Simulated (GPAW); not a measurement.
The S K edge of atom 1 in Li2S (P6_3/mmc), with 2 Li at 2.43 Å and 6 Li at 2.53 Å (8-fold, site symmetry -6m2), was computed in 2 ways: full core hole (charged cell) and no core hole. Program and functional: GPAW, LDA, Gaussian full width 0.9 eV up to 4 eV, rising linearly to 3.5 eV at 25 eV; cells of 6 and 18 atoms (the run without a hole in the smaller).

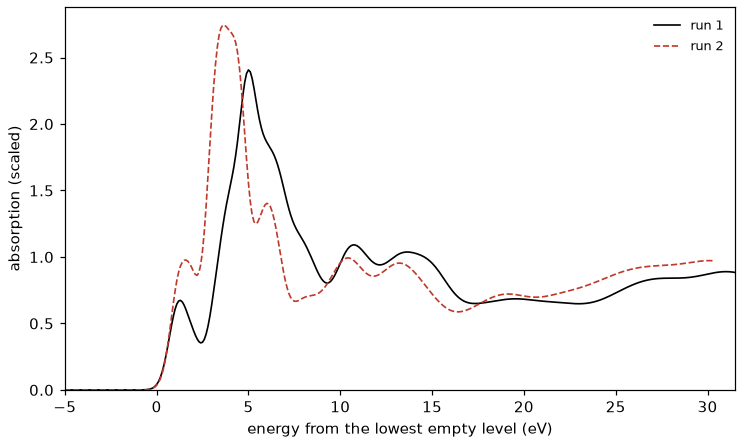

Each run is counted from its own lowest empty level or Fermi level and scaled to a mean of 1 over its first 20 eV.

Q: Which run is which?

Run 1: no core hole (area from −2 to 6 eV 6.5, main maxima 1.3 eV (0.67), 5.0 eV (2.41), 10.7 eV (1.09) and 13.7 eV (1.04)). Run 2: full core hole (charged cell) (area from −2 to 6 eV 8.7, main maxima 1.6 eV (0.98), 3.7 eV (2.74), 6.0 eV (1.40) and 10.4 eV (0.99)). With each curve scaled to its own mean, the area from −2 to 6 eV with the hole is 8.7 against 6.5, and the centre of weight from −1 to 20 eV moves by -0.8 eV: the hole pulls the absorber's empty states down.

Run times and hardware (GPAW, LDA, Li2S, cutoff 500 eV), all on 4 MPI ranks of Intel Xeon Platinum 8488C (Sapphire Rapids), shared host:

| run | atoms | k-mesh | spectrum's k-mesh | empty bands | core hole | wall time |
| --- | --- | --- | --- | --- | --- | --- |
| SCF | 6 | 7×7×4 | – | – | – | 9.8 s |
| core-level spectrum | 6 | 7×7×4 | 7×7×3 | 60 | – | 20 s |
| core-level spectrum | 18 | 3×3×3 | 4×4×3 | 172 | FCH | 2.4 min |

[Hosts, paths, dates, database ids (printed as entryN), source tags and the programs' standing remarks are cut or masked in the printed files.]

[Lists of maxima count a maximum above −3 eV only where it reaches 4 % of the highest in the window and stands out from its surroundings by 2 % of it (1.5 % where it reaches 55 %); shoulders and weaker maxima are passed over, and of the rest the first, up to two pre-edge ones and the few strongest are named.]
